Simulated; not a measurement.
# C₂H₁₀N₂Ti: reading failed and doubtful runs

4 inputs were typed for C₂H₁₀N₂Ti. Each is run as it stands; the log then has to tell whether the result can be used.

The runs use an electronic-structure code, Gaussian basis; the settings change from run to run.

## Step 1: The relaxed structure

The structure was relaxed beforehand with PBE0-D4 in a triple-zeta def2 set.

SMILES `[CH3][Ti]([CH3])([NH2])[NH2]`, 15 atoms, charge 0, spin multiplicity 1.

Atoms are counted from 1 here; the program's logs count them from 0.

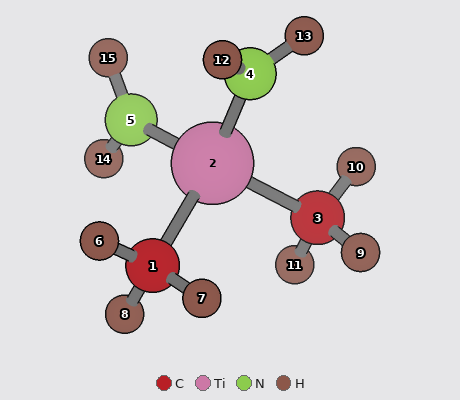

The geometry (carbon red, titanium pink, nitrogen green, hydrogen brown); atoms are numbered from 1 in the order of the file.

## Step 2: Try 1

in.yaml reads:

```yaml
crystal:
  periodic: [false, false, false]
  atoms:
    - {symbol: C, position_ang: [-2.070986, 0.165066, 0.636123]}
    - {symbol: Ti, position_ang: [0.132770, 0.217571, -0.104698]}
    - {symbol: C, position_ang: [1.081525, -1.827031, 0.467468]}
    - {symbol: N, position_ang: [1.191956, 1.823509, 0.754821]}
    - {symbol: N, position_ang: [0.108868, 0.357178, -2.207867]}
    - {symbol: H, position_ang: [-2.622652, 1.245664, 0.455093]}
    - {symbol: H, position_ang: [-2.083996, -0.089322, 1.837359]}
    - {symbol: H, position_ang: [-2.714603, -0.696499, 0.046275]}
    - {symbol: H, position_ang: [0.944458, -2.007299, 1.674333]}
    - {symbol: H, position_ang: [2.278205, -1.848183, 0.198477]}
    - {symbol: H, position_ang: [0.538356, -2.749901, -0.130659]}
    - {symbol: H, position_ang: [0.728089, 2.795909, 1.104816]}
    - {symbol: H, position_ang: [2.293837, 1.809813, 1.017251]}
    - {symbol: H, position_ang: [-0.409243, -0.410141, -2.861693]}
    - {symbol: H, position_ang: [0.578666, 1.156771, -2.854394]}
basis:
  gaussian: {orbitals: def2-SVP, fitting: {mean_field: cc-pVTZ-jkfit}, final_grid: {core_spheres: 5, valence_spheres: 4, degree: 11}}
hamiltonian: {xc: {name: HSE06}}
correlation: {method: rpa}
```

Command:

```console
$ dft run in.yaml --threads 4 --pin off --events-out ev --progress --plain --max-ram 11315MiB
```

What it wrote:

```text
Functional definition: HSE06
  name "HSE06"
  cite "Heyd, Scuseria & Ernzerhof, J. Chem. Phys. 118, 8207 (2003) doi:10.1063/1.1564060"
  cite "Krukau, Vydrov, Izmaylov & Scuseria, J. Chem. Phys. 125, 224106 (2006) doi:10.1063/1.2404663"
  cite "Heyd & Scuseria, J. Chem. Phys. 120, 7274 (2004) doi:10.1063/1.1668634"
  cite "Ernzerhof & Perdew, J. Chem. Phys. 109, 3313 (1998) doi:10.1063/1.476928"
  cite "Perdew, Burke & Ernzerhof, Phys. Rev. Lett. 77, 3865 (1996) doi:10.1103/PhysRevLett.77.3865"
  parent pbe
  parameter a = 0.25
  parameter omega = 0.11/bohr
  # The whole range is PBE's own exchange, as in plane waves. The composition of these papers is wPBEh.
  exchange = pbe_x - a*pbe_x_sr(omega) + a*exact_x_sr(omega)
  correlation = pbe_c
Error: <dir> the basis set cc-pVTZ-JKFIT has no functions for Ti
```

Run time: 0.1 s. Hardware: 4 threads of Arm Neoverse V2, shared host.

Diagnosis: Refused before any calculation. The fitting set named has no entry for an element of this molecule. Cure: leave the fitting key out, or name a set that covers all elements and suits the basis. Its coordinates are also moved off the relaxed structure.

## Step 3: Try 2

in.yaml reads:

```yaml
crystal:
  periodic: [false, false, false]
  atoms:
    - {symbol: C, position_ang: [-1.849095, 0.147381, 0.567967]}
    - {symbol: Ti, position_ang: [0.118545, 0.194260, -0.093480]}
    - {symbol: C, position_ang: [0.965647, -1.631278, 0.417382]}
    - {symbol: N, position_ang: [1.064247, 1.628133, 0.673948]}
    - {symbol: N, position_ang: [0.097204, 0.318909, -1.971309]}
    - {symbol: H, position_ang: [-2.341653, 1.112200, 0.406333]}
    - {symbol: H, position_ang: [-1.860710, -0.079752, 1.640499]}
    - {symbol: H, position_ang: [-2.423753, -0.621874, 0.041317]}
    - {symbol: H, position_ang: [0.843266, -1.792231, 1.494940]}
    - {symbol: H, position_ang: [2.034111, -1.650163, 0.177212]}
    - {symbol: H, position_ang: [0.480675, -2.455269, -0.116659]}
    - {symbol: H, position_ang: [0.650079, 2.496347, 0.986443]}
    - {symbol: H, position_ang: [2.048069, 1.615905, 0.908260]}
    - {symbol: H, position_ang: [-0.365395, -0.366198, -2.555083]}
    - {symbol: H, position_ang: [0.516666, 1.032831, -2.548566]}
basis:
  gaussian: {orbitals: aug-cc-pVDZ}
hamiltonian: {xc: {name: HF}}
correlation: {active_space: {window: {electrons: 6, orbitals: 2}}}
output: {forces: true}
```

The command is unchanged.

What it wrote:

```text
Functional definition: HF
  name "HF"
  cite "Fock, Z. Phys. 61, 126 (1930) doi:10.1007/BF01340294"
  parent pbe
  exchange = exact_x
  correlation = 0
2380 factors; integrals over basis functions are off by at most 1.1e-3 eV
mean field evaluation 1: about -28259.8543 eV, gradient 7.1e1 eV
mean field evaluation 2: about -28259.8801 eV, gradient 7.1e1 eV
mean field evaluation 4: about -28270.4312 eV, gradient 1.1e1 eV
mean field evaluation 8: about -28270.7764 eV, gradient 7.2e-1 eV
mean field -28270.78072910 eV, -1038.9320291711 hartree, gradient 2.4e-6 eV, S^2 0.000000; 0 other end points of the search recorded, 0 dependent functions left out
reference -28270.78072910 eV, -1038.9320291711 hartree; 29, 29 occupied and 212, 212 virtual orbitals, 2380 factors
Error: 6 electrons in 2 orbitals form no window around the highest filled level of the reference
```

Wall time 4.9 s (4 threads of Arm Neoverse V2, shared host); peak memory 0.98 GiB.

Diagnosis: The run stopped with an error. The active space doesn't fit the electrons. To mend it, choose a window whose electrons and orbitals fit the reference.

## Step 4: Try 3

in.yaml reads:

```yaml
crystal:
  periodic: [false, false, false]
  atoms:
    - {symbol: C, position_ang: [-1.849095, 0.147381, 0.567967]}
    - {symbol: Ti, position_ang: [0.118545, 0.194260, -0.093480]}
    - {symbol: C, position_ang: [0.965647, -1.631278, 0.417382]}
    - {symbol: N, position_ang: [1.064247, 1.628133, 0.673948]}
    - {symbol: N, position_ang: [0.097204, 0.318909, -1.971309]}
    - {symbol: H, position_ang: [-2.341653, 1.112200, 0.406333]}
    - {symbol: H, position_ang: [-1.860710, -0.079752, 1.640499]}
    - {symbol: H, position_ang: [-2.423753, -0.621874, 0.041317]}
    - {symbol: H, position_ang: [0.843266, -1.792231, 1.494940]}
    - {symbol: H, position_ang: [2.034111, -1.650163, 0.177212]}
    - {symbol: H, position_ang: [0.480675, -2.455269, -0.116659]}
    - {symbol: H, position_ang: [0.650079, 2.496347, 0.986443]}
    - {symbol: H, position_ang: [2.048069, 1.615905, 0.908260]}
    - {symbol: H, position_ang: [-0.365395, -0.366198, -2.555083]}
    - {symbol: H, position_ang: [0.516666, 1.032831, -2.548566]}
basis:
  gaussian: {orbitals: aug-cc-pVDZ}
hamiltonian: {xc: {name: wB97X}}
kpoints: {mp_grid: {grid: [2, 2, 2]}}
```

The command is unchanged.

What it wrote:

```text
Error: invalid value for `basis.gaussian`: such a run doesn't read kpoints; remove what it names
```

Wall time 0.05 s (4 threads of Arm Neoverse V2, shared host).

What is wrong: Refused before any calculation. The input holds a key that doesn't belong there. Fix: remove the key, or spell it as the input reference has it.

## Step 5: Try 4

in.yaml reads:

```yaml
crystal:
  periodic: [false, false, false]
  atoms:
    - {symbol: C, position_ang: [-4.068009, 0.324238, 1.249526]}
    - {symbol: Ti, position_ang: [0.260799, 0.427371, -0.205656]}
    - {symbol: C, position_ang: [2.124424, -3.588811, 0.918240]}
    - {symbol: N, position_ang: [2.341342, 3.581892, 1.482685]}
    - {symbol: N, position_ang: [0.213848, 0.701599, -4.336881]}
    - {symbol: H, position_ang: [-5.151638, 2.446840, 0.893932]}
    - {symbol: H, position_ang: [-4.093563, -0.175453, 3.609097]}
    - {symbol: H, position_ang: [-5.332256, -1.368123, 0.090897]}
    - {symbol: H, position_ang: [1.855186, -3.942908, 3.288868]}
    - {symbol: H, position_ang: [4.475045, -3.630359, 0.389865]}
    - {symbol: H, position_ang: [1.057484, -5.401592, -0.256651]}
    - {symbol: H, position_ang: [1.430174, 5.491963, 2.170175]}
    - {symbol: H, position_ang: [4.505751, 3.554991, 1.998172]}
    - {symbol: H, position_ang: [-0.803870, -0.805635, -5.621183]}
    - {symbol: H, position_ang: [1.136666, 2.272228, -5.606844]}
basis:
  gaussian: {orbitals: pcseg-2}
magnetization: {spin_polarized: true, initial_magnetization: 2}
hamiltonian: {xc: {name: BLYP}, dispersion: d4}
output: {forces: true}
```

Launched as before.

What it wrote:

```text
Functional definition: BLYP
  name "BLYP"
  cite "Becke, Phys. Rev. A 38, 3098 (1988) doi:10.1103/PhysRevA.38.3098"
  cite "Lee, Yang & Parr, Phys. Rev. B 37, 785 (1988) doi:10.1103/PhysRevB.37.785"
  parameter beta = 0.0042
  parameter a = 0.04918
  parameter b = 0.132
  parameter c = 0.2533
  parameter d = 0.349
  exchange = b88_x(beta = beta)
  correlation = lyp_c(a = a, b = b, c = c, d = d)
1581 factors; their error is unknown
mean field evaluation 1: about -28198.5765 eV, gradient 1.1e2 eV
mean field evaluation 2: about -26631.3841 eV, gradient 4.1e2 eV
mean field evaluation 4: about -27523.2740 eV, gradient 2.9e2 eV
mean field evaluation 8: about -28275.9832 eV, gradient 1.9e1 eV
mean field evaluation 16: about -28282.7519 eV, gradient 6.1e0 eV
mean field evaluation 32: about -28283.5029 eV, gradient 6.4e-3 eV
mean field evaluation 64: about -28245.9636 eV, gradient 3.2e1 eV
mean field evaluation 96: about -28254.6666 eV, gradient 2.9e1 eV
mean field evaluation 128: about -28255.4693 eV, gradient 2.9e1 eV
mean field evaluation 160: about -28263.9675 eV, gradient 2.6e1 eV
mean field evaluation 192: about -28248.5502 eV, gradient 2.8e1 eV
mean field evaluation 224: about -28252.0482 eV, gradient 2.7e1 eV
mean field evaluation 256: about -28243.8756 eV, gradient 3.2e1 eV
mean field evaluation 288: about -28244.9433 eV, gradient 3.1e1 eV
mean field evaluation 320: about -28249.7003 eV, gradient 3.0e1 eV
mean field evaluation 352: about -28250.0261 eV, gradient 3.0e1 eV
mean field evaluation 384: about -28282.2130 eV, gradient 6.0e-1 eV
mean field evaluation 416: about -28282.5686 eV, gradient 6.6e-1 eV
Error: SIGTERM received: run cancelled behind 428 evaluations of the mean field
```

Run time: 91 s. Hardware: 4 threads of Arm Neoverse V2, shared host.

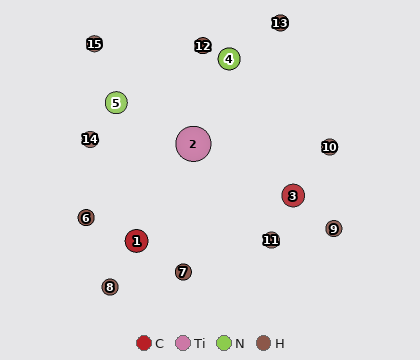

The geometry of this input.

Diagnosis: The run hit its time limit. The geometry is stretched to more than twice its size. The shortest distance is 2.22 Å (N5–H15), against 1.01 Å in the relaxed molecule. It also asks for charge 0 and multiplicity 3, another species or state than the molecule above. Fix: use the relaxed coordinates, and set charge and spin to those of the species named.

## Step 6: Summary

```tsv
try	level	ended	cause	time
1	RPA/def2-SVP	refused	the fitting set named has no entry for an element of this molecule	0.1 s
2	HF/aug-cc-pVDZ	stopped by an error	the active space doesn't fit the electrons	4.9 s
3	wB97X/aug-cc-pVDZ	refused	the input holds a key that doesn't belong there	0.05 s
4	BLYP/pcseg-2	timeout	the geometry is stretched to more than twice its size	91 s
```

2 refused, 1 stopped by an error, 1 timeout. A refusal costs next to no computing time.
